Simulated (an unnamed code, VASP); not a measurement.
# CmCl3 in two plane-wave programs

Aim: how closely do two programs agree when they are given the same cell, functional and k mesh?

Program: the unnamed code. Level of theory: plane waves, with VASP 6.6.1 beside it; single point at PBE. Results are calculated unless marked as measured.

In doubt: an open 5f shell, unless half filled, can sit in one of many states, so energies may not be the lowest and differences between runs may mislead.

## (1) The starting structure

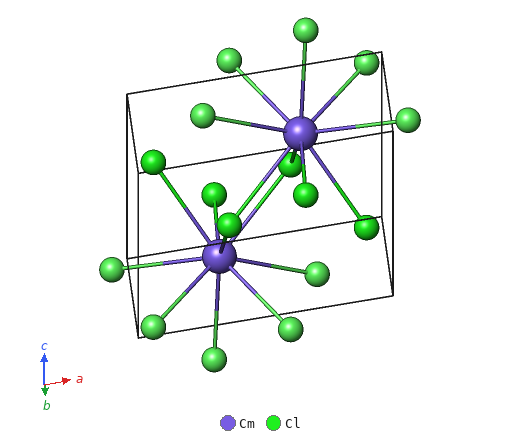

The cell as given, from a free direction (curium blue, chlorine green). Some periodic images of atoms are drawn too.

## (2) the unnamed code: single point, PBE

The unnamed code runs on its default PAW (the set named soft_2) files.

With cell and atoms fixed, the geometry can't cause a difference; cores, projectors, grids and the points listed under the comparison can.

File input.yaml:

```yaml
crystal:
  lattice:
    - [7.3743, 0.0, 0.0]
    - [-3.68715, 6.3863311351, 0.0]
    - [0.0, 0.0, 4.185]
  atoms:
    - { symbol: Cm, position: [0.6666666667, 0.3333333333, 0.75], spin: 7.0 }
    - { symbol: Cm, position: [0.3333333333, 0.6666666667, 0.25], spin: 7.0 }
    - { symbol: Cl, position: [0.3017999999, 0.9136, 0.75] }
    - { symbol: Cl, position: [0.9136, 0.6118000001, 0.25] }
    - { symbol: Cl, position: [0.6118000001, 0.6982000001, 0.75] }
    - { symbol: Cl, position: [0.6982000001, 0.0864, 0.25] }
    - { symbol: Cl, position: [0.0864, 0.3881999999, 0.75] }
    - { symbol: Cl, position: [0.3881999999, 0.3017999999, 0.25] }
hamiltonian:
  xc: pbe
  pseudopotentials: { kind: paw }
magnetization:
  spin_polarized: true
kpoints:
  mp_grid: { grid: [4, 4, 7] }
scf:
  occupations: { method: fermi_dirac, width: 0.05 }
  n_extra_bands: 15
output:
  forces: true
  stress: true
  eigenvalues: true
```

Started as:

```
> dft run input.yaml --threads 4 --pin off --max-ram 9216MiB --backend cpu --events-out ev --progress --plain --runs-dir out
```

Numbers of over 12 decimals in the logs are rounded to 6 here.

The program printed:

```text
Warning: the band count 54 (scf.n_extra_bands) hosts the net moment |M| = 14.0000 μB (N_el = 78) but caps the reachable moment at 2·n_bands − N_el = 30.0000 μB, below the 56 bands that the automatic rule leaves for it — a moment growing past the seed, or the majority channel's smearing tail, pins there with fewer empty majority states than that count leaves; raise or omit scf.n_extra_bands unless the cap is intended
scf.n_extra_bands = 15 over 39 filled bands (N_el = 78.0): the run solves 54 bands
Engine: dft, aarch64-unknown-linux-gnu
Pseudopotentials: kind: paw
Pseudopotential: Cm, paw, valence charge 18, recommended cutoff 420 eV (normal), Cm.paw
Pseudopotential: Cl, paw, valence charge 7, recommended cutoff 420 eV (normal), Cl.paw
Functional definition: PBE
  parameter kappa = 0.804
  parameter beta = 0.066725
  exchange = pbe_x(kappa = kappa, mu = beta*pi^2/3)
  correlation = pbe_c(beta = beta)
Crystal: 8 atoms, lattice volume = 197.091 Å³
Basis set: ecut = 420 eV, 3853 PW (Γ), exchange–correlation on 100×100×60 points (8 copies of the dense FFT grid, shifted against one another)
Bands: 54, of which v1, the nominal top of the filled ones, is band 39 counted from 1 (38 counted from 0)
Symmetry: 12 space group operations
Space group: P63/m (ITA 176), of the structure as read, at distance tolerance 5.8e-5 Å
Magnetic group: BNS 176.143 (UNI 1373), of the structure as read, at distance tolerance 5.8e-5 Å
k-points: 16 of 112
Non-local potential: Cm, projectors of the file, l = 0: 3, l = 1: 2, l = 2: 2, l = 3: 3
Non-local potential: Cl, projectors of the file, l = 0: 2, l = 1: 2, l = 2: 2
PAW form: soft (Blöchl's): semilocal exchange-correlation on the pseudo side does not see the compensation charge
PAW one-centre angular grid: Cm, 590 points (default); XC on 64 Gauss nodes
PAW one-centre angular grid: Cl, 110 points (default); XC on 64 Gauss nodes
Initial density: superposition of atomic densities (chi_scale 0.1, normalization cell, long waves kept (reshape's long-wave potential 0.17 eV rms))
Starting moments: Σ|m| = 14 μB on 2 of 8 sites
Initial wavefunctions: pseudopotential atomic-orbital guess
Functional: x = pbe(κ = 0.804, μ = 0.219515), c = pbe(β = 0.066725)
SCF iter   1: F=—  HF=-38889.921367 eV  |F-HF|=—  |Δ(HF+E_count)|=         —  Δρ=4.73e-2 (↑4.73e-2 ↓4.16e-2)  dr2=3.75e1  dr2_m=7.45e-2  M=13.999 μB ∫|m|=14.032 μB  β_m=0.30  ethr=3.10e-3  ⟨swp⟩=6.1  Hψ=6328  notcnv=0
Mixer restart at iter 1: flushing history
preconditioner: auto → Resta (q_TF=auto, 2.338 Å⁻¹)  ε∞=7.5  [insulator: Δε(μ)=0.656 eV  Ē_g=8.582 eV  σ=0.050 eV  W_gap=1.00  n_scr=44 (ndim 8)  ℏωp=21.8 eV  f_vac=0.077  D(μ)=0.02/eV (n_scr^D=0)  ε∞_Penn≈7.5]
spin=Collinear: Resta preconditioning applied to the charge; magnetization (m = ρ↑ − ρ↓) channel mixes plain (no charge-response kernel on spin).
SCF iter   2: F=—  HF=-38885.323442 eV  |F-HF|=—  |Δ(HF+E_count)|=    4.60e0  Δρ=2.30e-2 (↑2.30e-2 ↓2.09e-2)  dr2=1.06e1  dr2_m=2.24e-2  M=14.000 μB ∫|m|=14.002 μB  β_m=0.43  ethr=3.10e-3  ⟨swp⟩=3.0  Hψ=4051  notcnv=0  defer=64
SCF iter   3: F=—  HF=-38882.976831 eV  |F-HF|=—  |Δ(HF+E_count)|=    2.35e0  Δρ=6.48e-3 (↑6.48e-3 ↓6.17e-3)  dr2=1.00e0  dr2_m=7.36e-4  M=14.000 μB ∫|m|=14.001 μB  β_m=0.64  ethr=3.10e-3  ⟨swp⟩=3.1  Hψ=4025  notcnv=0  defer=66
SCF iter   4: F=—  HF=-38882.727633 eV  |F-HF|=—  |Δ(HF+E_count)|=   2.49e-1  Δρ=5.04e-3 (↑2.58e-3 ↓5.04e-3)  dr2=1.53e-1  dr2_m=3.93e-3  M=14.000 μB ∫|m|=14.003 μB  β_m=0.82  ethr=1.28e-3  ⟨swp⟩=3.1  Hψ=3360  notcnv=0  defer=66
SCF iter   5: F=—  HF=-38882.828076 eV  |F-HF|=—  |Δ(HF+E_count)|=   1.00e-1  Δρ=1.66e-3 (↑7.53e-4 ↓1.66e-3)  dr2=1.64e-2  dr2_m=9.95e-4  M=14.000 μB ∫|m|=14.015 μB  β_m=0.91  ethr=1.97e-4  ⟨swp⟩=2.5  Hψ=3454  notcnv=0  defer=66
SCF iter   6: F=—  HF=-38882.838615 eV  |F-HF|=—  |Δ(HF+E_count)|=   1.05e-2  Δρ=4.85e-4 (↑4.85e-4 ↓2.69e-4)  dr2=2.08e-3  dr2_m=4.24e-5  M=14.000 μB ∫|m|=14.026 μB  β_m=0.95  ethr=2.10e-5  ⟨swp⟩=2.0  Hψ=3427  notcnv=0  defer=66
SCF iter   7: F=—  HF=-38882.839697 eV  |F-HF|=—  |Δ(HF+E_count)|=   1.08e-3  Δρ=1.79e-4 (↑1.48e-4 ↓1.79e-4)  dr2=4.65e-4  dr2_m=2.01e-5  M=14.000 μB ∫|m|=14.027 μB  β_m=0.98  ethr=2.67e-6  ⟨swp⟩=2.1  Hψ=2743  notcnv=0  defer=66
SCF iter   8: F=—  HF=-38882.840050 eV  |F-HF|=—  |Δ(HF+E_count)|=   3.52e-4  Δρ=3.79e-5 (↑3.78e-5 ↓3.79e-5)  dr2=3.21e-5  dr2_m=1.17e-7  M=14.000 μB ∫|m|=14.026 μB  β_m=0.99  ethr=5.96e-7  ⟨swp⟩=2.0  Hψ=2526  notcnv=0  defer=66
SCF iter   9: F=—  HF=-38882.840088 eV  |F-HF|=—  |Δ(HF+E_count)|=   3.80e-5  Δρ=1.93e-5 (↑1.89e-5 ↓1.93e-5)  dr2=4.05e-6  dr2_m=1.90e-7  M=14.000 μB ∫|m|=14.026 μB  β_m=0.99  ethr=4.12e-8  ⟨swp⟩=2.0  Hψ=2624  notcnv=0  defer=66
SCF iter  10: F=—  HF=-38882.840091 eV  |F-HF|=—  |Δ(HF+E_count)|=   3.78e-6  Δρ=3.34e-6 (↑3.34e-6 ↓2.54e-6)  dr2=5.99e-8  dr2_m=4.48e-9  M=14.000 μB ∫|m|=14.026 μB  β_m=1.00  ethr=5.20e-9  ⟨swp⟩=2.1  Hψ=2845  notcnv=0  defer=66
SCF iter  11: F=-38882.840091 eV  HF=-38882.840091 eV  |F-HF|=4.90e-9  |Δ(HF+E_count)|=   9.47e-8  Δρ=1.35e-6 (↑1.35e-6 ↓6.65e-7)  dr2=5.76e-9  dr2_m=9.25e-10  M=14.000 μB ∫|m|=14.026 μB  ethr=7.67e-11  ⟨swp⟩=9.8  Hψ=7380  notcnv=0
SCF 1 converged in 11 iterations: F = -38882.840091 eV  dr2 = 5.76e-9
  greatest PAW one-centre occupation: 0.994 electrons in one spin orbital (limit 2), on the Cm atom at site 1 (counted from 0), in its partial waves of l = 0
SCF converged after 11 iterations
Magnetization: 14.0000 μB (46.0000 up, 32.0000 down)
Absolute magnetization: 14.0251 μB (∫|ρ↑−ρ↓|, with the PAW one-centre terms)
Spin contamination: 0.0221 ħ² per cell (⟨S²⟩ above its minimum at these occupations)
Per-site moments (μB) at R_I (Å): [(6.706631, 1.179199), (6.706631, 1.179199), (0.011068, 1.179199), (0.011068, 1.179199), (0.011068, 1.179199), (0.011068, 1.179199), (0.011068, 1.179199), (0.011068, 1.179199)]
Free energy (F): -38882.840091 eV
Harris-Foulkes:  -38882.840091 eV  (|F-HF|=4.90e-9)
Internal energy: -38882.840091 eV  (E = F + TS)
E sigma→0 (E₀):  -38882.840091 eV
Fermi energy:    6.964529 eV
--- Per-component energies (eV) ---
  E_band       = -216.962472
  E_kinetic    = 1678.451272
  E_local      = -6539.926480  (includes V_loc(G=0)·N_el)
  E_nonlocal   = 1744.407909
  E_hartree    = 2481.560005
  E_xc         = -995.109809
  E_vxc        = -1117.122058  (∫ρ·V_xc dr)
  E_paw        = -31773.612356  (= ΣΔE_a)
  E_vpaw       = -945.890696  (= ΣTr[D̂ρ^β])
  E_aug_tail   = 0.000545  (compensation charges beyond the density's cutoff)
  E_ewald      = -5478.611178
  E_smearing   = -0.000000  (= −TS)
  E_closure    = 0.000000  (closes the sum)
  Σ components = -38882.840091   (vs F -38882.840091, Δ=0.00e0)
--- Forces (eV/Å), atoms counted from 1 ---
  atom   1  Cm     0.00000000    -0.00000000    -0.00000000
  atom   2  Cm    -0.00000000     0.00000000     0.00000000
  atom   3  Cl    -0.03254721     0.01373545    -0.00000000
  atom   4  Cl    -0.00437835     0.03505444    -0.00000000
  atom   5  Cl     0.02816886     0.02131898     0.00000000
  atom   6  Cl     0.03254721    -0.01373545     0.00000000
  atom   7  Cl     0.00437835    -0.03505444     0.00000000
  atom   8  Cl    -0.02816886    -0.02131898    -0.00000000
  max |Σ_I F_I| component: 1.04e-17 eV/Å
--- Stress (GPa, compression-positive) ---
        1.657807      -0.000000       0.000000
        0.000000       1.657807       0.000000
        0.000000       0.000000       1.604912
  P = ⅓ Tr σ = 1.6402 GPa (16.402 kbar)
--- Band table (eV; the first three rows and the last of 32) ---
  k-point 0 ↑: bands = [... 35 lower, 4.9265, 4.9265, 4.9329, 5.0694, 5.0694, 5.1263, 5.2249, 5.2249, ... 11 higher]
  k-point 1 ↑: bands = [... 35 lower, 4.7467, 4.8259, 4.8259, 5.1657, 5.1800, 5.1800, 5.2345, 5.2345, ... 11 higher]
  k-point 2 ↑: bands = [... 35 lower, 4.6265, 4.7255, 4.7255, 5.1458, 5.1458, 5.1665, 5.1775, 5.1775, ... 11 higher]
  k-point 15 ↓: bands = [... 35 lower, 8.4428, 8.4639, 8.4651, 8.4912, 8.5106, 8.5231, 8.5456, 8.5750, ... 11 higher]
```

It took 9.9 s on 4 threads of Arm Neoverse V2, shared host; peak memory 0.73 GiB.

The run ends at a pressure of 1.64 GPa, with forces up to 0.035 eV/Å.

## (3) VASP: single point, PBE

The same cell, functional, mesh and smearing now go to VASP, with its own data sets and cutoff.

Lines of VASP's logs that name or quote its potential files are left out.

File INCAR:

```
SYSTEM = CmCl3
PREC = Accurate
ENCUT = 400
EDIFF = 1E-06
NELM = 150
ISMEAR = -1
SIGMA = 0.05
LREAL = .FALSE.
ALGO = Normal
GGA = PE
NBANDS = 52
ISPIN = 2
MAGMOM = 7 7 0 0 0 0 0 0
LMAXMIX = 6
AMIX = 0.2
BMIX = 1E-04
AMIX_MAG = 0.8
BMIX_MAG = 1E-04
LORBIT = 11
LWAVE = .FALSE.
LCHARG = .FALSE.
KPAR = 4
ISIF = 2
```

File POSCAR:

```
CmCl3
1.0
    7.3743000000      0.0000000000      0.0000000000
   -3.6871500000      6.3863311351      0.0000000000
    0.0000000000      0.0000000000      4.1850000000
Cm Cl
2 6
Direct
    0.6666666667      0.3333333333      0.7500000000
    0.3333333333      0.6666666667      0.2500000000
    0.3017999999      0.9136000000      0.7500000000
    0.9136000000      0.6118000001      0.2500000000
    0.6118000001      0.6982000001      0.7500000000
    0.6982000001      0.0864000000      0.2500000000
    0.0864000000      0.3881999999      0.7500000000
    0.3881999999      0.3017999999      0.2500000000
```

File KPOINTS:

```
Automatic mesh
0
Gamma
4 4 7
0 0 0
```

PAW data sets: Cm and Cl (PBE family, release 64).

Started as:

```
> mpirun -np 4 vasp_std
```

The program printed:

```text
[banner, memory and clock lines left out]
running    4 mpi-ranks, on    1 nodes
 distrk:  each k-point on    1 cores,    4 groups
 distr:  one band on    1 cores,    1 groups

 POSCAR found type information on POSCAR CmCl
 POSCAR found :  2 types and       8 ions
 LDA part: xc-table for (Slater+PW92), standard interpolation
 POSCAR, INCAR and KPOINTS ok, starting setup
 FFT: planning ... GRIDC
 FFT: planning ... GRID_SOFT
 FFT: planning ... GRID
 WAVECAR not read
 entering main loop
       N       E                     dE             d eps       ncg     rms          rms(c)
DAV:   1     0.769967727953E+03    0.76997E+03   -0.29458E+04  3368   0.139E+03
DAV:   2     0.827443093114E+02   -0.68722E+03   -0.65766E+03  3808   0.383E+02
DAV:   3    -0.548585574183E+02   -0.13760E+03   -0.13161E+03  3856   0.163E+02
DAV:   4    -0.672052598605E+02   -0.12347E+02   -0.12198E+02  4640   0.443E+01
DAV:   5    -0.678851510038E+02   -0.67989E+00   -0.67850E+00  5976   0.823E+00    0.505E+01
DAV:   6    -0.753161943699E+02   -0.74310E+01   -0.17308E+02  4788   0.178E+02    0.714E+01
DAV:   7    -0.667724897395E+02    0.85437E+01   -0.37755E+01  4336   0.303E+01    0.444E+01
DAV:   8    -0.662796763141E+02    0.49281E+00   -0.81396E+00  4448   0.124E+01    0.261E+01
DAV:   9    -0.639561282893E+02    0.23235E+01   -0.55815E+00  4876   0.116E+01    0.192E+01
DAV:  10    -0.634475256848E+02    0.50860E+00   -0.29268E+00  5640   0.999E+00    0.179E+01
DAV:  11    -0.634580347807E+02   -0.10509E-01   -0.45557E-01  5096   0.337E+00    0.129E+01
DAV:  12    -0.635227269240E+02   -0.64692E-01   -0.50136E-01  5292   0.919E+00    0.790E+00
DAV:  13    -0.635872962135E+02   -0.64569E-01   -0.27584E-01  5168   0.470E+00    0.417E+00
DAV:  14    -0.635674819834E+02    0.19814E-01   -0.36966E-01  4900   0.360E+00    0.303E+00
DAV:  15    -0.635720192645E+02   -0.45373E-02   -0.61865E-02  4948   0.201E+00    0.119E+00
DAV:  16    -0.635709951908E+02    0.10241E-02   -0.79927E-03  5032   0.677E-01    0.793E-01
DAV:  17    -0.635719284266E+02   -0.93324E-03   -0.13161E-02  5100   0.153E+00    0.287E-01
DAV:  18    -0.635719771260E+02   -0.48699E-04   -0.66742E-03  4724   0.503E-01    0.522E-01
DAV:  19    -0.635719146779E+02    0.62448E-04   -0.34143E-04  5336   0.107E-01    0.428E-01
DAV:  20    -0.635715396940E+02    0.37498E-03   -0.11070E-03  4940   0.495E-01    0.215E-01
DAV:  21    -0.635715716967E+02   -0.32003E-04   -0.69858E-04  4908   0.119E-01    0.525E-02
DAV:  22    -0.635715792794E+02   -0.75827E-05   -0.50815E-05  5012   0.373E-02    0.251E-02
DAV:  23    -0.635715767881E+02    0.24914E-05   -0.11292E-05  4132   0.473E-02    0.175E-02
DAV:  24    -0.635715764295E+02    0.35861E-06   -0.54286E-06  3672   0.949E-03
   1 F= -.63571576E+02 E0= -.63571576E+02  d E =-.675721E-10  mag=    13.9997
```

[end of part 1 of 2]

[Lines on the potential files, build, host, timing and source positions are cut from VASP's logs without a mark.]

[Logs are printed without paths, hosts, clocks, repeated set-up lines and the standing remarks that a program may print on its own settings, such as how far it seeks lower states.]

[Hosts, paths, dates, database ids (printed as entryN), source tags and the programs' standing remarks are cut or masked in the printed files.]
